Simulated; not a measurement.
# TaO₃: a line through an energy map, part 2 of 2

One line of a two-coordinate grid on TaO3 (Pm-3m, No. 221; 4 atoms in the cell): normal strain along z is varied, at normal strain along x = −11.0 %.

DFT PBEsol, scalar-relativistic, plane waves, PAW. Earlier steps stand in the parts before.

## 8. Changed: occupations.method cold, occupations.width 0.005, scf.algorithm direct_min

Input file input.yaml:

```yaml
crystal:
  lattice:
    - [3.4906019057, 0.0, 0.0]
    - [0.0, 3.9220246131, 0.0]
    - [0.0, 0.0, 4.5103283051]
  atoms:
    - { symbol: Ta, position: [0.5, 0.5, 0.5] }
    - { symbol: O, position: [0.0, 0.5, 0.5], spin: 0.19 }
    - { symbol: O, position: [0.5, 0.5, 0.0], spin: 0.19 }
    - { symbol: O, position: [0.5, 0.0, 0.5], spin: 0.19 }
basis:
  ecutwfc: 520.0
kpoints:
  mp_grid: { grid: [10, 10, 10] }
hamiltonian:
  xc: pbesol
  pseudopotentials: { kind: paw, paw: { folder: soft_1 } }
scf:
  occupations: { method: cold, width: 0.005 }
  algorithm: direct_min
output:
  forces: true
  eigenvalues: true
  stress: true
magnetization:
  spin_polarized: true
```

Command:

```bash
> dft run input.yaml --threads 2 --pin off --max-ram 4096MiB --backend cpu --events-out ev --progress --plain --runs-dir out
```

Standard output:

```text
Warning: <dir> the record states the generating functional pbe (its physics header spells it `PBE`), which answers neither for hamiltonian.xc's functional nor for the pbesol family's — results may be inconsistent (PPs are generated against a specific XC)
Warning: <dir> the record states the generating functional pbe (its physics header spells it `PBE`), which answers neither for hamiltonian.xc's functional nor for the pbesol family's — results may be inconsistent (PPs are generated against a specific XC)
Warning: RAYON_NUM_THREADS=2 ignored (pool sized by the plan → 2); use --threads N
Engine: dft, aarch64-unknown-linux-gnu
Pseudopotentials: kind: paw
Pseudopotential: Ta, paw, valence charge 13, recommended cutoff 420 eV (normal), <dir>
Pseudopotential: O, paw, valence charge 6, recommended cutoff 420 eV (normal), <dir>
Functional definition: PBEsol
  exchange = pbesol_x
  correlation = pbesol_c
Crystal: 4 atoms, lattice volume = 61.747 Å³
Basis set: ecut = 520 eV, 1659 PW (Γ), exchange–correlation on 54×60×72 points (8 copies of the dense FFT grid, shifted against one another)
Bands: 20, of which v1, the nominal top of the filled ones, is band 16 counted from 1 (15 counted from 0)
Symmetry: 8 space group operations
Space group: Pmmm (ITA 47), of the structure as read, at distance tolerance 4.0e-5 Å
Magnetic group: BNS 47.249 (UNI 347), of the structure as read, at distance tolerance 4.0e-5 Å
k-points: 216 of 1000
Non-local potential: Ta, projectors of the file, l = 0: 3, l = 1: 2, l = 2: 2, l = 3: 1
Non-local potential: O, projectors of the file, l = 0: 2, l = 1: 2, l = 2: 1
PAW form: soft (Blöchl's): semilocal exchange-correlation on the pseudo side does not see the compensation charge
PAW frozen core: Ta, regenerated for the run's functional, and the local potential with it (the file was generated under x = pbe(κ = 0.804, μ = 0.2195149727645171), c = pbe(β = 0.06672455060314922))
PAW frozen core: O, regenerated for the run's functional, and the local potential with it (the file was generated under x = pbe(κ = 0.804, μ = 0.2195149727645171), c = pbe(β = 0.06672455060314922))
PAW one-centre angular grid: Ta, 590 points (default); XC on 64 Gauss nodes
PAW one-centre angular grid: O, 110 points (default); XC on 64 Gauss nodes
Initial density: superposition of atomic densities (chi_scale 0.1, normalization cell, long waves kept (reshape's long-wave potential 0.01 eV rms))
Starting moments: Σ|m| = 0.57 μB on 3 of 4 sites
Initial wavefunctions: pseudopotential atomic-orbital guess
Functional: x = pbesol(κ = 0.804, μ = 0.12345679012345678), c = pbesol(β = 0.046)
iter 1 solved again at ethr=1.37e-2 eV; its pass at ethr=1.00e-1 eV (dr2=4.25e0 eV) is discarded
SCF iter   1: F=—  HF=-11483.648758 eV  |F-HF|=—  |Δ(HF+E_count)|=         —  Δρ=5.97e-2 (↑3.24e-2 ↓5.97e-2)  dr2=4.34e0  dr2_m=3.79e-1  M=0.972 μB ∫|m|=1.176 μB  β_m=0.30  ethr=1.37e-2  ⟨swp⟩=2.1  Hψ=42721  notcnv=0
Mixer restart at iter 1: flushing history
preconditioner: auto → Kerker (q_TF=auto, 2.432 Å⁻¹)  [metal: Δε(μ)=0.004 eV  Ē_g=10.775 eV  σ=0.005 eV  W_gap=0.46  n_scr=18 (ndim 8)  ℏωp=22.7 eV  f_vac=0.139  D(μ)=3.93/eV (n_scr^D=38)]
spin=Collinear: Kerker preconditioning applied to the charge; magnetization (m = ρ↑ − ρ↓) channel mixes plain (no charge-response kernel on spin).
SCF iter   2: F=—  HF=-11484.995818 eV  |F-HF|=—  |Δ(HF+E_count)|=         —  Δρ=3.79e-2 (↑2.53e-2 ↓3.79e-2)  dr2=1.82e0  dr2_m=2.22e-1  M=1.000 μB ∫|m|=1.175 μB  β_m=0.30  ethr=1.37e-2  ⟨swp⟩=2.1  Hψ=17327  notcnv=0  defer=18
Mixer restart at iter 2: flushing history
SCF iter   3: F=—  HF=-11486.404272 eV  |F-HF|=—  |Δ(HF+E_count)|=    1.41e0  Δρ=2.81e-2 (↑2.20e-2 ↓2.81e-2)  dr2=1.13e0  dr2_m=1.54e-1  M=1.000 μB ∫|m|=1.174 μB  ethr=5.86e-3  ⟨swp⟩=2.9  Hψ=17819  notcnv=0  defer=138
Mixer restart at iter 3: flushing history
SCF iter   4: F=—  HF=-11489.062531 eV  |F-HF|=—  |Δ(HF+E_count)|=    2.66e0  Δρ=3.18e-2 (↑2.86e-2 ↓3.18e-2)  dr2=1.89e0  dr2_m=4.98e-2  M=0.739 μB ∫|m|=0.913 μB  ethr=3.65e-3  ⟨swp⟩=4.4  Hψ=27912  notcnv=0  defer=38
SCF iter   5: F=—  HF=-11488.802588 eV  |F-HF|=—  |Δ(HF+E_count)|=   2.60e-1  Δρ=1.48e-2 (↑2.17e-3 ↓1.48e-2)  dr2=2.13e-1  dr2_m=2.61e-2  M=1.000 μB ∫|m|=1.171 μB  ethr=3.65e-3  ⟨swp⟩=3.3  Hψ=18363  notcnv=0  defer=88
Mixer restart at iter 5: flushing history
iter 6 solved again at ethr=2.43e-7 eV; its pass at ethr=6.87e-4 eV (dr2=7.53e-5 eV) is discarded
SCF iter   6: F=—  HF=-11488.785202 eV  |F-HF|=—  |Δ(HF+E_count)|=   1.74e-2  Δρ=3.77e-4 (↑2.75e-4 ↓3.77e-4)  dr2=7.35e-5  dr2_m=3.51e-5  M=1.000 μB ∫|m|=1.172 μB  β_m=0.30  ethr=2.43e-7  ⟨swp⟩=5.1  Hψ=47586  notcnv=0  defer=95
SCF iter   7: F=—  HF=-11488.785207 eV  |F-HF|=—  |Δ(HF+E_count)|=   4.51e-6  Δρ=2.56e-4 (↑2.00e-4 ↓2.56e-4)  dr2=4.54e-5  dr2_m=1.69e-5  M=1.000 μB ∫|m|=1.172 μB  ethr=2.37e-7  ⟨swp⟩=2.1  Hψ=15593  notcnv=0  defer=26
Mixer restart at iter 7: flushing history
SCF iter   8: F=—  HF=-11488.785231 eV  |F-HF|=—  |Δ(HF+E_count)|=   2.40e-5  Δρ=1.66e-4 (↑7.65e-5 ↓1.66e-4)  dr2=2.30e-5  dr2_m=3.51e-6  M=1.000 μB ∫|m|=1.173 μB  ethr=1.47e-7  ⟨swp⟩=3.7  Hψ=21965  notcnv=0  defer=12
SCF iter   9: F=—  HF=-11488.785230 eV  |F-HF|=—  |Δ(HF+E_count)|=   3.02e-7  Δρ=4.30e-5 (↑4.18e-5 ↓4.30e-5)  dr2=1.65e-6  dr2_m=5.67e-7  M=1.000 μB ∫|m|=1.173 μB  ethr=7.42e-8  ⟨swp⟩=3.0  Hψ=16975  notcnv=0  defer=6
SCF iter  10: F=—  HF=-11488.785232 eV  |F-HF|=—  |Δ(HF+E_count)|=   1.18e-6  Δρ=1.31e-5 (↑7.00e-6 ↓1.31e-5)  dr2=1.07e-7  dr2_m=2.93e-8  M=1.000 μB ∫|m|=1.173 μB  ethr=5.33e-9  ⟨swp⟩=3.0  Hψ=18683  notcnv=0  defer=3
SCF iter  11: F=—  HF=-11488.785232 eV  |F-HF|=—  |Δ(HF+E_count)|=   2.27e-8  Δρ=3.23e-6 (↑3.23e-6 ↓1.72e-6)  dr2=8.30e-9  dr2_m=7.65e-10  M=1.000 μB ∫|m|=1.173 μB  ethr=3.45e-10  ⟨swp⟩=3.3  Hψ=17627  notcnv=0  defer=3
Mixer restart at iter 11: flushing history
SCF iter  12: F=—  HF=-11488.785212 eV  |F-HF|=—  |Δ(HF+E_count)|=         —  Δρ=5.91e-5 (↑4.37e-7 ↓5.91e-5)  dr2=9.44e-7  dr2_m=4.90e-7  M=1.000 μB ∫|m|=1.173 μB  β_m=0.30  ethr=2.68e-11  ⟨swp⟩=3.1  Hψ=17639  notcnv=0  defer=3
Mixer restart at iter 12: flushing history
iteration 12: the input's own smearing fills from here on; a Gaussian of 0.005 eV has filled iterations ahead of it
SCF iter  13: F=—  HF=-11488.785212 eV  |F-HF|=—  |Δ(HF+E_count)|=   2.70e-8  S|Δr|=    0.00e0  Δρ=4.67e-5 (↑3.97e-6 ↓4.67e-5)  dr2=5.06e-7  dr2_m=3.22e-7  M=1.000 μB ∫|m|=1.173 μB  β_m=0.65  ethr=2.68e-11  ⟨swp⟩=4.3  Hψ=23423  notcnv=0  defer=3
SCF iter  14: F=—  HF=-11488.785212 eV  |F-HF|=—  |Δ(HF+E_count)|=   1.43e-7  S|Δr|=    0.00e0  Δρ=2.29e-5 (↑7.05e-6 ↓2.29e-5)  dr2=3.81e-7  dr2_m=6.51e-8  M=1.000 μB ∫|m|=1.173 μB  β_m=0.64  ethr=2.68e-11  ⟨swp⟩=4.9  Hψ=26417  notcnv=0  defer=1
SCF iter  15: F=—  HF=-11488.785212 eV  |F-HF|=—  |Δ(HF+E_count)|=   3.69e-8  S|Δr|=    0.00e0  Δρ=6.02e-6 (↑3.32e-6 ↓6.02e-6)  dr2=4.90e-8  dr2_m=5.12e-9  M=1.000 μB ∫|m|=1.173 μB  β_m=0.80  ethr=2.68e-11  ⟨swp⟩=4.7  Hψ=25377  notcnv=0  defer=1
SCF iter  16: F=-11488.785212 eV  HF=-11488.785212 eV  |F-HF|=2.73e-10  |Δ(HF+E_count)|=   2.95e-9  S|Δr|=    0.00e0  Δρ=4.14e-6 (↑2.54e-6 ↓4.14e-6)  dr2=2.09e-8  dr2_m=1.10e-9  M=1.000 μB ∫|m|=1.173 μB  ethr=2.68e-11  ⟨swp⟩=4.0  Hψ=21417  notcnv=0  defer=1
SCF 1 converged in 16 iterations: F = -11488.785212 eV  dr2 = 2.09e-8
  Residual-converged pass: ⟨swp⟩=2.0  Hψ=10780  notcnv=0  max |occ|·‖R‖ = 6.7e-6 eV (tolerance 6.7e-6 eV)  dr2=2.09e-8  dr2_m=1.09e-9  dr2_onsite=1.26e-9  max |Δocc| = 3.2e-11
this state was not tested for a lower state beside it, because cold or Methfessel-Paxton smearing, or corrected tetrahedra, fill the levels in a way that the test cannot read (fill_not_monotonic; see scf.lower_state_search)
SCF converged after 16 iterations
Magnetization: 1.0000 μB (16.0000 up, 15.0000 down)
Absolute magnetization: 1.1727 μB (∫|ρ↑−ρ↓|, with the PAW one-centre terms)
Spin contamination: 0.0106 ħ² per cell (⟨S²⟩ above its minimum at these occupations)
Per-site moments (μB) at R_I (Å): [(-0.02306945477819123, 0.7199366430506251), (0.08188538535414056, 0.7199366430506251), (0.6944576948806799, 0.9302552129268751), (0.2048933082107418, 0.8089175764518751)]
Free energy (F): -11488.785212 eV
Harris-Foulkes:  -11488.785212 eV  (|F-HF|=2.73e-10)
Internal energy: -11488.785221 eV  (E = F + TS)
E sigma→0 (E₀):  -11488.785215 eV
Entropy (-TS):   0.000010 eV (0.002 meV/atom)
Fermi energy:    4.235175 eV
--- Per-component energies (eV) ---
  E_band       = -350.960750
  E_kinetic    = 891.475719
  E_local      = -2677.788072  (includes V_loc(G=0)·N_el)
  E_nonlocal   = 154.115319
  E_hartree    = 1008.302371
  E_xc         = -526.719794
  E_vxc        = -499.775813  (∫ρ·V_xc dr)
  E_paw        = -8653.256631  (= ΣΔE_a)
  E_vpaw       = -235.591997  (= ΣTr[D̂ρ^β])
  E_aug_tail   = 0.000701  (compensation charges beyond the density's cutoff)
  E_ewald      = -1685.234409
  E_core_change = 0.319577  (= ΣΔE_core)
  E_smearing   = 0.000010  (= −TS)
  E_closure    = 0.000000  (closes the sum)
  Σ components = -11488.785212   (vs F -11488.785212, Δ=0.00e0)
--- Forces (eV/Å), atoms counted from 1 ---
  atom   1  Ta     0.00000000     0.00000000     0.00000000
  atom   2  O      0.00000000     0.00000000     0.00000000
  atom   3  O     -0.00000000     0.00000000     0.00000000
  atom   4  O      0.00000000     0.00000000     0.00000000
  max |Σ_I F_I| component: 2.37e-30 eV/Å
--- Stress (GPa, compression-positive) ---
       81.569431       0.000000       0.000000
        0.000000      -1.612848       0.000000
        0.000000       0.000000     -28.628198
  P = ⅓ Tr σ = 17.1095 GPa (171.095 kbar)
--- Band table (eV; the first three rows and the last of 432) ---
  k-point 0 ↑: bands = ["-62.8249", "-29.9472", "-29.3558", "-29.3508", "-14.7485", "-12.8793", "-12.3353", "0.8259", "1.3434", "2.6439", "2.6963", "2.7448", "3.2110", "3.3489", "3.3505", "4.0063", "6.8907", "6.9441", "7.0413", "8.4775"]
  k-point 1 ↑: bands = ["-62.8249", "-29.9472", "-29.3558", "-29.3525", "-14.7467", "-12.8724", "-12.3130", "0.7860", "1.3516", "2.5107", "2.6922", "2.6962", "3.0740", "3.3014", "3.3340", "4.0018", "6.9972", "7.0425", "7.0457", "8.8532"]
  k-point 2 ↑: bands = ["-62.8249", "-29.9471", "-29.3571", "-29.3556", "-14.7420", "-12.8564", "-12.2513", "0.6545", "1.3755", "2.0897", "2.5652", "2.6785", "2.9304", "3.1881", "3.3033", "3.9937", "7.0459", "7.2682", "7.3028", "9.7427"]
  k-point 215 ↓: bands = ["-62.8568", "-30.3668", "-29.4785", "-29.3950", "-11.0986", "-11.0754", "-10.7986", "-3.3098", "-1.4088", "-1.0557", "-0.7681", "0.5975", "1.1579", "4.3509", "4.5366", "4.7750", "10.4599", "12.1833", "12.9621", "13.5499"]
```

Run time: 4.9 min. Hardware: 2 threads of Arm Neoverse N1, shared host; peak memory 1.5 GiB.

```
    run     ending        energy change  pressure (GPa)  gap (eV)  abs. moment (μB)  force (eV/Å)  cycles     time
 step 7  converged                    0            17.1      0.00              1.14          0.00      15     62 s
variant  converged  +0.5 meV/atom (σ→0)            17.1      0.00              1.17          0.00      16  4.9 min
```

Changing the smearing and solver leaves the energy as it was (+0.5 meV/atom). Cost: 16 SCF cycles against 15, 4.9 min against 62 s.

## 9. What came out

This closing draws on all 2 parts.

| normal strain along z (%) | step | energy (meV/atom) | slope (meV/atom per %) | pressure (GPa) | magnetic moment (μB per cell) | absolute magnetic moment (μB per cell) |
| --- | --- | --- | --- | --- | --- | --- |
| −15.0 | 3 | 1413 | −154 | 108 | 0.69 | 0.76 |
| −7.5 | 4 | 648 | −59 | 64 | 0.74 | 0.82 |
| 0.0 | 5 | 430 | −6 | 38 | 0.94 | 1.07 |
| 7.5 | 6 | 484 | 17 | 24 | 0.99 | 1.15 |
| 15.0 | 7 | 641 | 24 | 17 | 0.98 | 1.14 |

Energies count from the relaxed crystal. Slopes come from the forces (and the stress, where the cell changes), not from differences of energies.

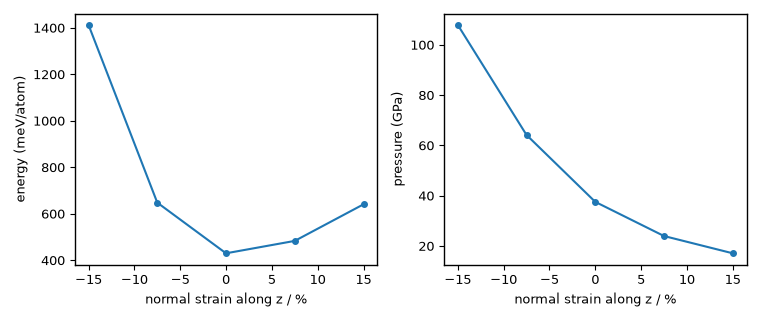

Energy and pressure along the line.

```
                                                                                                         run        outcome
step 8, run with occupations.method cold, occupations.width 0.005, scf.algorithm direct_min (against step 7)  +0.5 meV/atom
```

In words: The lowest point computed on the line is at 0.0 %, 430 meV/atom from the zero. Energies and slopes round the minimum, fitted together, put the minimum at 1.39 %, with a curvature of about 3.9 meV/atom per %². Divided by the reference volume, that is a stiffness of about 420 GPa for this pattern of strain. The well is lopsided: two grid steps out, the energy rises by 983 meV/atom towards smaller values and 211 meV/atom towards larger ones. The highest point computed, at −15.0 %, lies 983 meV/atom above the lowest. This is one cut through a surface in two coordinates; the map's lowest point lies off it. Spin-orbit coupling is left out for Ta.
